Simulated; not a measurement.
# LaSnRh: elastic constants, part 3 of 3

The task, for LaSnRh: relax the cell, tighten the relaxation for response calculations and get the elastic tensor.

DFT PBEsol, scalar-relativistic, plane waves, PAW. Earlier steps stand in the parts before.

## Step 5: Strained cells: the elastic tensor

The input, input.yaml:

```yaml
crystal:
  lattice:
    - [7.4320479803, 0.0, 0.0]
    - [-3.7160239902, 6.4363423531, 0.0]
    - [0.0, 0.0, 4.1956307144]
  atoms:
    - { symbol: La, position: [0.0, 0.5833691456, 0.0] }
    - { symbol: La, position: [0.4166308544, 0.4166308544, 0.0] }
    - { symbol: La, position: [0.5833691456, 0.0, 0.0] }
    - { symbol: Sn, position: [0.7537017857, 0.7537017857, 0.5] }
    - { symbol: Sn, position: [0.0, 0.2462982143, 0.5] }
    - { symbol: Sn, position: [0.2462982143, 0.0, 0.5] }
    - { symbol: Rh, position: [0.3333333333, 0.6666666667, 0.5] }
    - { symbol: Rh, position: [0.6666666667, 0.3333333333, 0.5] }
    - { symbol: Rh, position: [0.0, 0.0, 0.0] }
basis:
  ecutwfc: 420
kpoints:
  mp_grid: { grid: [6, 6, 8] }
hamiltonian:
  xc: pbesol
scf:
  occupations: { method: fermi_dirac, width: 0.15 }
output:
  forces: true
  stress: true
  eigenvalues: true
elastic:
  mode: relaxed_ion
  amplitude: 0.005
  stencil: two_point
```

Command:

```console
dft run input.yaml --threads 4 --pin off --max-ram 10240MiB --backend cpu --events-out ev --progress --plain --runs-dir out
```

Standard output:

```text
Warning: RAYON_NUM_THREADS=4 ignored (pool sized by the plan → 4); use --threads N
band count auto-derived: 81 (N_el = 126.0; filled up to band 63; 76 by the electrons, moments and atoms)
Engine: dft, aarch64-unknown-linux-gnu
Pseudopotentials: kind: paw
Pseudopotential: La, paw, valence charge 11, recommended cutoff 420 eV (normal), La.paw
Pseudopotential: Sn, paw, valence charge 14, recommended cutoff 420 eV (normal), Sn.paw
Pseudopotential: Rh, paw, valence charge 17, recommended cutoff 420 eV (normal), Rh.paw
Functional definition: PBEsol
  exchange = pbesol_x
  correlation = pbesol_c
Crystal: 9 atoms, lattice volume = 200.699 Å³
Basis set: ecut = 420 eV, 3903 PW (Γ), exchange–correlation on 100×100×60 points (8 copies of the dense FFT grid, shifted against one another)
Bands: 81, of which v1, the nominal top of the filled ones, is band 63 counted from 1 (62 counted from 0)
Symmetry: 12 space group operations
Space group: P-62m (ITA 189), of the structure as read, at distance tolerance 5.9e-5 Å
k-points: 35 of 288 (time reversal used)
Non-local potential: La, projectors of the file, l = 0: 3, l = 1: 2, l = 2: 2, l = 3: 3
Non-local potential: Sn, projectors of the file, l = 0: 2, l = 1: 2, l = 2: 2, l = 3: 2
Non-local potential: Rh, projectors of the file, l = 0: 3, l = 1: 2, l = 2: 2, l = 3: 1
PAW form: soft (Blöchl's): semilocal exchange-correlation on the pseudo side does not see the compensation charge
PAW frozen core: La, regenerated for the run's functional, and the local potential with it (the file was generated under x = pbe(κ = 0.804, μ = 0.2195149727645171), c = pbe(β = 0.06672455060314922))
PAW frozen core: Sn, regenerated for the run's functional, and the local potential with it (the file was generated under x = pbe(κ = 0.804, μ = 0.2195149727645171), c = pbe(β = 0.06672455060314922))
PAW frozen core: Rh, regenerated for the run's functional, and the local potential with it (the file was generated under x = pbe(κ = 0.804, μ = 0.2195149727645171), c = pbe(β = 0.06672455060314922))
PAW one-centre angular grid: La, 590 points (default); XC on 64 Gauss nodes
PAW one-centre angular grid: Sn, 590 points (default); XC on 64 Gauss nodes
PAW one-centre angular grid: Rh, 590 points (default); XC on 64 Gauss nodes
Initial density: superposition of atomic densities (neutral atoms: chi_scale 0, normalization atom), corrected by the library's trained network
Initial wavefunctions: pseudopotential atomic-orbital guess
Functional: x = pbesol(κ = 0.804, μ = 0.12345679012345678), c = pbesol(β = 0.046)
SCF iter   1: F=—  HF=-55357.649087 eV  |F-HF|=—  |Δ(HF+E_count)|=         —  Δρ=9.20e-3  dr2=2.97e-1  ethr=1.77e-3  ⟨swp⟩=6.6  Hψ=11024  notcnv=0
preconditioner: auto → Kerker (q_TF=auto, 2.525 Å⁻¹)  [metal: Δε(μ)=0.013 eV  Ē_g=13.020 eV  σ=0.150 eV  W_gap=0.02  n_scr=56 (ndim 8)  ℏωp=25.7 eV  f_vac=0.000  D(μ)=5.62/eV (n_scr^D=32)]
SCF iter   2: F=—  HF=-55357.619700 eV  |F-HF|=—  |Δ(HF+E_count)|=   2.94e-2  Δρ=3.66e-3  dr2=6.55e-2  ethr=2.36e-4  ⟨swp⟩=1.7  Hψ=3375  notcnv=0
SCF iter   3: F=—  HF=-55357.612070 eV  |F-HF|=—  |Δ(HF+E_count)|=   7.63e-3  Δρ=8.43e-4  dr2=6.28e-3  ethr=5.20e-5  ⟨swp⟩=2.0  Hψ=4835  notcnv=0
SCF iter   4: F=—  HF=-55357.611139 eV  |F-HF|=—  |Δ(HF+E_count)|=   9.31e-4  Δρ=4.37e-4  dr2=7.44e-4  ethr=4.98e-6  ⟨swp⟩=2.0  Hψ=3848  notcnv=0
SCF iter   5: F=—  HF=-55357.611061 eV  |F-HF|=—  |Δ(HF+E_count)|=   7.83e-5  Δρ=1.17e-4  dr2=4.51e-5  ethr=5.91e-7  ⟨swp⟩=2.0  Hψ=3889  notcnv=0
SCF iter   6: F=—  HF=-55357.611055 eV  |F-HF|=—  |Δ(HF+E_count)|=   5.91e-6  Δρ=4.13e-5  dr2=4.83e-6  ethr=3.58e-8  ⟨swp⟩=2.0  Hψ=4795  notcnv=0
SCF iter   7: F=—  HF=-55357.610956 eV  |F-HF|=—  |Δ(HF+E_count)|=   9.85e-5  Δρ=7.03e-6  dr2=1.78e-7  ethr=3.84e-9  ⟨swp⟩=2.0  Hψ=3676  notcnv=0
SCF iter   8: F=—  HF=-55357.610956 eV  |F-HF|=—  |Δ(HF+E_count)|=   3.47e-8  Δρ=2.11e-6  dr2=1.32e-8  ethr=1.41e-10  ⟨swp⟩=2.0  Hψ=4858  notcnv=0
SCF iter   9: F=—  HF=-55357.610956 eV  |F-HF|=—  |Δ(HF+E_count)|=   2.74e-9  Δρ=7.87e-7  dr2=1.50e-9  ethr=1.05e-11  ⟨swp⟩=2.0  Hψ=4826  notcnv=0
SCF iter  10: F=—  HF=-55357.610956 eV  |F-HF|=—  |Δ(HF+E_count)|=  5.09e-10  Δρ=2.49e-7  dr2=1.39e-10  ethr=1.19e-12  ⟨swp⟩=2.0  Hψ=4686  notcnv=0
SCF iter  11: F=—  HF=-55357.610956 eV  |F-HF|=—  |Δ(HF+E_count)|=  3.64e-11  Δρ=6.91e-8  dr2=1.15e-11  ethr=1.11e-13 (applied; sched 1.00e-12)  ⟨swp⟩=2.9  Hψ=5155  notcnv=0
SCF iter  12: F=—  HF=-55357.610956 eV  |F-HF|=—  |Δ(HF+E_count)|=  1.46e-11  Δρ=2.17e-8  dr2=1.44e-12  ethr=9.16e-15 (applied; sched 1.00e-12)  ⟨swp⟩=2.9  Hψ=6240  notcnv=0
SCF iter  13: F=-55357.610956 eV  HF=-55357.610956 eV  |F-HF|=7.28e-12  |Δ(HF+E_count)|=  7.28e-12  Δρ=3.56e-9  dr2=3.66e-14  ethr=1.00e-12  ⟨swp⟩=6.1  Hψ=13648  notcnv=0
SCF 1 converged in 13 iterations: F = -55357.610956 eV  dr2 = 3.66e-14
relax step   1: F+E_penalty+E_count = -55357.61095629 eV  Δ(F+E_penalty+E_count) = +0.000e0 eV  max|allowed force component| = 5.441e-4 eV/Å  Δτ_max = 0.0000 Å  (13 SCF iters, accepted)
[... from here on, the SCF cycles and remarks between the steps are left out ...]
relax step   2: F+E_penalty+E_count = -55357.61095626 eV  Δ(F+E_penalty+E_count) = +3.263e-8 eV  max|allowed force component| = 7.255e-4 eV/Å  Δτ_max = 0.0001 Å  (11 SCF iters, rejected (line search))
relax step   3: F+E_penalty+E_count = -55357.61095633 eV  Δ(F+E_penalty+E_count) = -4.140e-8 eV  max|allowed force component| = 1.373e-5 eV/Å  Δτ_max = 0.0001 Å  (11 SCF iters, accepted)
relax step   1: F+E_penalty+E_count = -55357.60852166 eV  Δ(F+E_penalty+E_count) = +0.000e0 eV  max|allowed force component| = 1.612e-2 eV/Å  Δτ_max = 0.0000 Å  (13 SCF iters, accepted)
relax step   2: F+E_penalty+E_count = -55357.60864385 eV  Δ(F+E_penalty+E_count) = -1.222e-4 eV  max|allowed force component| = 4.646e-3 eV/Å  Δτ_max = 0.0035 Å  (11 SCF iters, accepted)
relax step   3: F+E_penalty+E_count = -55357.60865426 eV  Δ(F+E_penalty+E_count) = -1.040e-5 eV  max|allowed force component| = 1.937e-3 eV/Å  Δτ_max = 0.0011 Å  (10 SCF iters, accepted)
relax step   4: F+E_penalty+E_count = -55357.60865505 eV  Δ(F+E_penalty+E_count) = -7.907e-7 eV  max|allowed force component| = 2.883e-4 eV/Å  Δτ_max = 0.0002 Å  (9 SCF iters, accepted)
relax step   5: F+E_penalty+E_count = -55357.60865507 eV  Δ(F+E_penalty+E_count) = -2.039e-8 eV  max|allowed force component| = 5.202e-5 eV/Å  Δτ_max = 0.0000 Å  (11 SCF iters, accepted)
relax step   6: F+E_penalty+E_count = -55357.60865507 eV  Δ(F+E_penalty+E_count) = -6.912e-10 eV  max|allowed force component| = 6.779e-6 eV/Å  Δτ_max = 0.0000 Å  (10 SCF iters, accepted)
relax step   1: F+E_penalty+E_count = -55357.60862070 eV  Δ(F+E_penalty+E_count) = +0.000e0 eV  max|allowed force component| = 1.536e-2 eV/Å  Δτ_max = 0.0000 Å  (13 SCF iters, accepted)
relax step   2: F+E_penalty+E_count = -55357.60874628 eV  Δ(F+E_penalty+E_count) = -1.256e-4 eV  max|allowed force component| = 1.597e-3 eV/Å  Δτ_max = 0.0045 Å  (11 SCF iters, accepted)
relax step   3: F+E_penalty+E_count = -55357.60874726 eV  Δ(F+E_penalty+E_count) = -9.778e-7 eV  max|allowed force component| = 4.105e-4 eV/Å  Δτ_max = 0.0003 Å  (9 SCF iters, accepted)
relax step   4: F+E_penalty+E_count = -55357.60874728 eV  Δ(F+E_penalty+E_count) = -2.266e-8 eV  max|allowed force component| = 1.030e-4 eV/Å  Δτ_max = 0.0001 Å  (11 SCF iters, accepted)
relax step   5: F+E_penalty+E_count = -55357.60874728 eV  Δ(F+E_penalty+E_count) = -1.390e-9 eV  max|allowed force component| = 2.897e-5 eV/Å  Δτ_max = 0.0000 Å  (10 SCF iters, accepted)
relax step   1: F+E_penalty+E_count = -55357.60846776 eV  Δ(F+E_penalty+E_count) = +0.000e0 eV  max|allowed force component| = 5.783e-3 eV/Å  Δτ_max = 0.0000 Å  (13 SCF iters, accepted)
relax step   2: F+E_penalty+E_count = -55357.60847354 eV  Δ(F+E_penalty+E_count) = -5.783e-6 eV  max|allowed force component| = 6.857e-5 eV/Å  Δτ_max = 0.0004 Å  (8 SCF iters, accepted)
relax step   3: F+E_penalty+E_count = -55357.60847354 eV  Δ(F+E_penalty+E_count) = -1.965e-9 eV  max|allowed force component| = 5.097e-6 eV/Å  Δτ_max = 0.0000 Å  (10 SCF iters, accepted)
relax step   1: F+E_penalty+E_count = -55357.60846784 eV  Δ(F+E_penalty+E_count) = +0.000e0 eV  max|allowed force component| = 4.425e-3 eV/Å  Δτ_max = 0.0000 Å  (13 SCF iters, accepted)
relax step   2: F+E_penalty+E_count = -55357.60847264 eV  Δ(F+E_penalty+E_count) = -4.806e-6 eV  max|allowed force component| = 1.781e-4 eV/Å  Δτ_max = 0.0006 Å  (9 SCF iters, accepted)
relax step   3: F+E_penalty+E_count = -55357.60847265 eV  Δ(F+E_penalty+E_count) = -7.385e-9 eV  max|allowed force component| = 5.218e-7 eV/Å  Δτ_max = 0.0000 Å  (10 SCF iters, accepted)
relax step   1: F+E_penalty+E_count = -55357.61015034 eV  Δ(F+E_penalty+E_count) = +0.000e0 eV  max|allowed force component| = 7.505e-3 eV/Å  Δτ_max = 0.0000 Å  (12 SCF iters, accepted)
relax step   2: F+E_penalty+E_count = -55357.61016174 eV  Δ(F+E_penalty+E_count) = -1.140e-5 eV  max|allowed force component| = 1.111e-3 eV/Å  Δτ_max = 0.0013 Å  (9 SCF iters, accepted)
relax step   3: F+E_penalty+E_count = -55357.61016208 eV  Δ(F+E_penalty+E_count) = -3.405e-7 eV  max|allowed force component| = 2.062e-4 eV/Å  Δτ_max = 0.0002 Å  (12 SCF iters, accepted)
relax step   4: F+E_penalty+E_count = -55357.61016209 eV  Δ(F+E_penalty+E_count) = -6.541e-9 eV  max|allowed force component| = 2.875e-5 eV/Å  Δτ_max = 0.0000 Å  (11 SCF iters, accepted)
relax step   1: F+E_penalty+E_count = -55357.61015034 eV  Δ(F+E_penalty+E_count) = +0.000e0 eV  max|allowed force component| = 7.505e-3 eV/Å  Δτ_max = 0.0000 Å  (12 SCF iters, accepted)
relax step   2: F+E_penalty+E_count = -55357.61016204 eV  Δ(F+E_penalty+E_count) = -1.170e-5 eV  max|allowed force component| = 4.122e-4 eV/Å  Δτ_max = 0.0015 Å  (9 SCF iters, accepted)
relax step   3: F+E_penalty+E_count = -55357.61016208 eV  Δ(F+E_penalty+E_count) = -4.376e-8 eV  max|allowed force component| = 1.518e-4 eV/Å  Δτ_max = 0.0001 Å  (8 SCF iters, accepted)
relax step   4: F+E_penalty+E_count = -55357.61016209 eV  Δ(F+E_penalty+E_count) = -6.636e-9 eV  max|allowed force component| = 2.989e-5 eV/Å  Δτ_max = 0.0000 Å  (11 SCF iters, accepted)
iter 1 solved again at ethr=1.00e-12 eV; its pass at ethr=3.10e-3 eV (dr2=1.97e-11 eV) is discarded
SCF iter   1: F=—  HF=-55357.610155 eV  |F-HF|=—  |Δ(HF+E_count)|=         —  Δρ=2.20e-7  dr2=1.97e-11  ethr=1.00e-12  ⟨swp⟩=2.0  Hψ=35839  notcnv=0
SCF iter   2: F=—  HF=-55357.610162 eV  |F-HF|=—  |Δ(HF+E_count)|=   7.19e-6  Δρ=1.00e-7  dr2=3.77e-12  ethr=1.56e-14 (applied; sched 1.00e-12)  ⟨swp⟩=4.0  Hψ=19491  notcnv=0
SCF iter   3: F=—  HF=-55357.610162 eV  |F-HF|=—  |Δ(HF+E_count)|=  2.18e-11  Δρ=6.83e-8  dr2=1.73e-12  ethr=2.99e-15 (applied; sched 1.00e-12)  ⟨swp⟩=1.0  Hψ=7209  notcnv=0
SCF iter   4: F=—  HF=-55357.610162 eV  |F-HF|=—  |Δ(HF+E_count)|=  7.28e-12  Δρ=3.92e-8  dr2=6.11e-13  ethr=1.37e-15 (applied; sched 1.00e-12)  ⟨swp⟩=1.7  Hψ=7301  notcnv=0
SCF iter   5: F=—  HF=-55357.610162 eV  |F-HF|=—  |Δ(HF+E_count)|=  7.28e-12  Δρ=3.01e-8  dr2=3.70e-13  ethr=4.85e-16 (applied; sched 1.00e-12)  ⟨swp⟩=1.7  Hψ=7297  notcnv=0
SCF iter   6: F=—  HF=-55357.610162 eV  |F-HF|=—  |Δ(HF+E_count)|=  7.28e-12  Δρ=2.49e-8  dr2=2.54e-13  ethr=2.93e-16 (applied; sched 1.00e-12)  ⟨swp⟩=1.2  Hψ=7225  notcnv=0
SCF iter   7: F=—  HF=-55357.610162 eV  |F-HF|=—  |Δ(HF+E_count)|=  7.28e-12  Δρ=1.97e-8  dr2=1.58e-13  ethr=2.01e-16 (applied; sched 1.00e-12)  ⟨swp⟩=1.3  Hψ=7323  notcnv=0
iter 8 did not close the SCF: its close was put off for the readings that it lacked (scf_convergence_deferred on its scf_iter line)
SCF iter   8: F=-55357.610162 eV  HF=-55357.610162 eV  |F-HF|=0.00e0  |Δ(HF+E_count)|=  7.28e-12  Δρ=1.28e-8  dr2=6.71e-14  ethr=1.25e-16 (applied; sched 1.00e-12)  ⟨swp⟩=1.6  Hψ=7497  notcnv=0
iter 9 did not close the SCF: its close was put off for the readings that it lacked (scf_convergence_deferred on its scf_iter line)
SCF iter   9: F=-55357.610162 eV  HF=-55357.610162 eV  |F-HF|=7.28e-12  |Δ(HF+E_count)|=  7.28e-12  Δρ=6.50e-9  dr2=1.74e-14  ethr=7.94e-17 (applied; sched 1.00e-12)  ⟨swp⟩=1.4  Hψ=7356  notcnv=0
iter 10 did not close the SCF: its close was put off for the readings that it lacked (scf_convergence_deferred on its scf_iter line)
SCF iter  10: F=-55357.610162 eV  HF=-55357.610162 eV  |F-HF|=7.28e-12  |Δ(HF+E_count)|=  7.28e-12  Δρ=2.51e-11  dr2=1.65e-18  ethr=7.94e-17 (applied; sched 1.00e-12)  ⟨swp⟩=1.1  Hψ=7219  notcnv=0
iter 11 did not close the SCF: its close was put off for the readings that it lacked (scf_convergence_deferred on its scf_iter line)
SCF iter  11: F=-55357.610162 eV  HF=-55357.610162 eV  |F-HF|=0.00e0  |Δ(HF+E_count)|=  1.46e-11  Δρ=3.57e-11  dr2=4.22e-18  ethr=7.94e-17 (applied; sched 1.00e-12)  ⟨swp⟩=1.1  Hψ=7214  notcnv=0  recentre
SCF iter  12: F=-55357.610162 eV  HF=-55357.610162 eV  |F-HF|=1.46e-11  |Δ(HF+E_count)|=    0.00e0  Δρ=3.02e-11  dr2=3.65e-18  ethr=1.00e-12  ⟨swp⟩=2.1  Hψ=17233  notcnv=0
SCF 35 converged in 12 iterations: F = -55357.610162 eV  dr2 = 3.65e-18
SCF converged after 14 iterations
Free energy (F): -55357.610956 eV
Harris-Foulkes:  -55357.610956 eV  (|F-HF|=7.28e-12)
Internal energy: -55357.200486 eV  (E = F + TS)
E sigma→0 (E₀):  -55357.405721 eV
Entropy (-TS):   -0.410470 eV (-45.608 meV/atom)
Fermi energy:    14.996902 eV
--- Per-component energies (eV) ---
  E_band       = -642.487732
  E_kinetic    = 2878.383297
  E_local      = -9966.935793  (includes V_loc(G=0)·N_el)
  E_nonlocal   = 1280.589113
  E_hartree    = 4416.957552
  E_xc         = -2219.475054
  E_vxc        = -1573.582961  (∫ρ·V_xc dr)
  E_paw        = -38766.314053  (= ΣΔE_a)
  E_vpaw       = -2094.859016  (= ΣTr[D̂ρ^β])
  E_aug_tail   = 0.002525  (compensation charges beyond the density's cutoff)
  E_ewald      = -12982.599719
  E_core_change = 2.191647  (= ΣΔE_core)
  E_smearing   = -0.410470  (= −TS)
  E_closure    = -0.000000  (closes the sum)
  Σ components = -55357.610956   (vs F -55357.610956, Δ=0.00e0)
--- Forces (eV/Å), atoms counted from 1 ---
  atom   1  La     0.00000687    -0.00001189     0.00000000
  atom   2  La     0.00000687     0.00001189     0.00000000
  atom   3  La    -0.00001373    -0.00000000     0.00000000
  atom   4  Sn     0.00000044     0.00000077     0.00000000
  atom   5  Sn     0.00000044    -0.00000077     0.00000000
  atom   6  Sn    -0.00000089    -0.00000000     0.00000000
  atom   7  Rh     0.00000000     0.00000000     0.00000000
  atom   8  Rh     0.00000000     0.00000000     0.00000000
  atom   9  Rh    -0.00000000    -0.00000000     0.00000000
  max |Σ_I F_I| component: 1.39e-17 eV/Å
--- Stress (GPa, compression-positive) ---
        0.003239      -0.000000       0.000000
        0.000000       0.003239       0.000000
        0.000000       0.000000      -0.003801
  P = ⅓ Tr σ = 0.0009 GPa (0.009 kbar)
--- Band table (eV; the first three rows and the last of 35) ---
  k-point 0: bands = ["-62.9309", "-62.7480", "-62.7480", "-30.9969", "-30.8236", "-30.8236", "-30.7378", "-30.7375", "-30.6923", "-30.6923", "-30.6909", "-30.6909", "-17.1040", "-17.0226", "-17.0226", "-5.9802", "-5.9536", "-5.9536", "-5.9295", "-5.9034", "-5.9034", "-5.8857", "-5.8617", "-5.8617", "-5.8561", "-5.8561", "-5.8422", "-5.8238", "-5.8238", "-5.8084", "-1.4222", "-1.2118", "-1.2118", "-0.8230", "-0.7845", "-0.6919", "-0.6919", "-0.6057", "-0.6057", "5.5022", "8.3048", "8.3048", "10.3694", "11.6112", "11.7375", "11.7375", "11.7595", "11.7595", "12.3453", "12.3453", "12.6245", "12.6686", "12.7279", "12.7279", "13.2888", "13.2888", "13.3508", "13.3508", "13.4906", "13.4906", "13.7912", "14.9196", "15.7888", "15.9588", "15.9588", "16.2549", "16.6610", "16.6610", "17.1267", "17.1267", "17.1742", "17.2961", "17.3132", "17.3132", "17.3355", "17.4475", "17.6896", "17.6896", "17.7005", "17.7354", "17.7354"]
[... 3 lines left out ...]
--- Elastic constants: 3 strain directions × 2 members + reference (group order 12) ---
  dense FFT box of the reference and of every strained cell: 50×50×30
  strains applied: 11, 33, 23; error gains: componentwise 1.00 (the most a stress slope's error grows in a printed constant), spectral 1.41 (1 for all six strains in a standard setting)
  reference relaxed by the batch: 3 steps; max|allowed force component| 5.44e-4 eV/Å at the deck's positions, 1.37e-5 at the last accepted step, 1.37e-5 by the solve of record
  largest displacement 5.3e-5 Å; the constants are those of the deck's cell at these positions:
  atoms:
    - { symbol: La, position: [-5.551115123125783e-17, 0.5833672386905389, 0.0] }
    - { symbol: La, position: [0.4166327613094609, 0.416632761309461, 0.0] }
    - { symbol: La, position: [0.583367238690539, -1.6228976656734963e-23, 0.0] }
    - { symbol: Sn, position: [0.7537088868524091, 0.7537088868524091, 0.5] }
    - { symbol: Sn, position: [-1.3877787807814457e-17, 0.24629111314759097, 0.5] }
    - { symbol: Sn, position: [0.246291113147591, 1.1930909035405352e-22, 0.5] }
    - { symbol: Rh, position: [0.3333333333333333, 0.6666666666666667, 0.5] }
    - { symbol: Rh, position: [0.6666666666666667, 0.3333333333333333, 0.5] }
    - { symbol: Rh, position: [6.981467586475652e-23, -6.298456500793148e-23, 0.0] }
  C = ∂σ_k/∂η_j (tension-positive GPa; Voigt order 11 22 33 23 13 12):
       144.194     76.097     86.622      0.000      0.000      0.000
        76.097    144.194     86.622      0.000      0.000      0.000
        86.597     86.597    158.863      0.000      0.000      0.000
         0.000      0.000      0.000     50.882     -0.000      0.000
         0.000      0.000      0.000     -0.000     50.882      0.000
         0.000     -0.000     -0.000      0.000      0.000     34.048
  reference stress σ⁰ (GPa):     -0.003     -0.003      0.004     -0.000     -0.000      0.000
  C* (energy form; C + prestress term) asymmetry max|C*_kj − C*_jk| = 1.799e-2 GPa — a small one proves nothing (zero by symmetry where the batch's group is 432, −43m or m−3m); a large one is finite-difference/SCF noise where every solve meets its electron count
  moduli (Voigt/Reuss/Hill, GPa): K = 105.10/104.36/104.73   G = 40.36/38.58/39.47   E = 105.20   ν = 0.333
  mechanically stable: yes (min eigenvalue of sym C = 34.05 GPa)
  strain η (Voigt 11):  stress-route row diagonal C_11 = 144.19 GPa, energy-path curvature d²(F+E_count+ΔE)/dδ²/Ω₀ = 144.18 GPa
         δ    σ_11 (GPa)             F (eV)   n_scf  n_hpsi   n_pw
    -5.000e-3      -0.7355      -55357.6086551      12  102914   3950   relax 6 steps, max|allowed force component| 6.78e-6 eV/Å
     5.000e-3       0.7065      -55357.6087473      12  103003   3972   relax 5 steps, max|allowed force component| 2.90e-5 eV/Å
  strain η (Voigt 33):  stress-route row diagonal C_33 = 158.86 GPa, energy-path curvature d²(F+E_count+ΔE)/dδ²/Ω₀ = 158.88 GPa
         δ    σ_33 (GPa)             F (eV)   n_scf  n_hpsi   n_pw
    -5.000e-3      -0.7987      -55357.6084735      12   55443   3938   relax 3 steps, max|allowed force component| 5.10e-6 eV/Å
     5.000e-3       0.7900      -55357.6084727      12   55657   3974   relax 3 steps, max|allowed force component| 5.22e-7 eV/Å
  strain η (Voigt 23):  stress-route row diagonal C_44 = 50.88 GPa, energy-path curvature d²(F+E_count+ΔE)/dδ²/Ω₀ = 50.88 GPa
         δ    σ_23 (GPa)             F (eV)   n_scf  n_hpsi   n_pw
    -5.000e-3      -0.2544      -55357.6101621      12  140836   3948   relax 4 steps, max|allowed force component| 2.88e-5 eV/Å
     5.000e-3       0.2544      -55357.6101621      12  140874   3948   relax 4 steps, max|allowed force component| 2.99e-5 eV/Å
```

Wall time 24 min (4 threads of Arm Neoverse V2, shared host); peak memory 1.7 GiB.

What follows for a polycrystal (Hill averages; density 8.949 g/cm³):

| quantity | value |
| --- | --- |
| bulk modulus B | 104.7 GPa |
| shear modulus G | 39.5 GPa |
| B/G | 2.65 |
| universal anisotropy index | 0.24 |
| sound speeds v_l, v_t | 4193, 2100 m/s |
| Debye temperature Θ | 249 K |

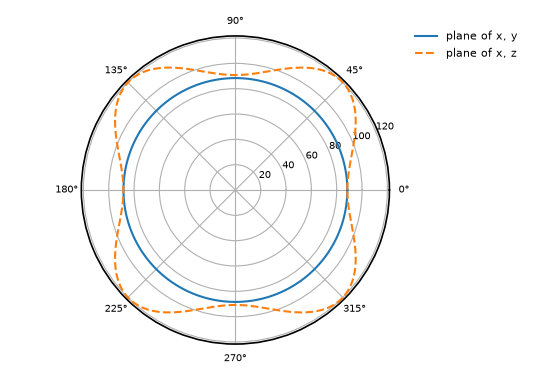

Young's modulus (GPa, as the radius) by direction in planes through the Cartesian axes; the angle runs from the first direction named to the second, and planes that repeat another are left out.

## Step 6: What came out

What follows sums up all 3 parts. Changes of volume or cell count from the first structure of part 1.

```
                    quantity                                                                       value
                relaxed cell  a = 7.432 Å, b = 7.432 Å, c = 4.196 Å, α = 90.00°, β = 90.00°, γ = 120.00°
        space group (0.01 Å)                                                             P-62m (No. 189)
                      volume                                                               22.30 Å³/atom
 C11, C12, C44 (relaxed-ion)                                                             144, 76, 51 GPa
 C33, C13, C66 (relaxed-ion)                                                             159, 87, 34 GPa
B, G, E (Hill) (relaxed-ion)                                                            105, 39, 105 GPa
 Poisson ratio (relaxed-ion)                                                                        0.33
           Debye temperature                                                                       249 K
```

In words: The cell shrank by 3.2 % in volume on relaxing. The tensor is positive definite (least eigenvalue 34 GPa), so the crystal resists every homogeneous strain. B/G = 2.65 lies over 1.75, which by Pugh's rule of thumb suggests ductile behaviour; Young's modulus ranges from about 88 to 120 GPa with direction. A measured Debye temperature of LaSnRh is 241 K (“Nodeless superconductivity in noncentrosymmetric LaRhSn”, 2023, arxiv:2301.01467); the calculated 249 K misses it by +3.4 %. Spin-orbit coupling is left out for La.
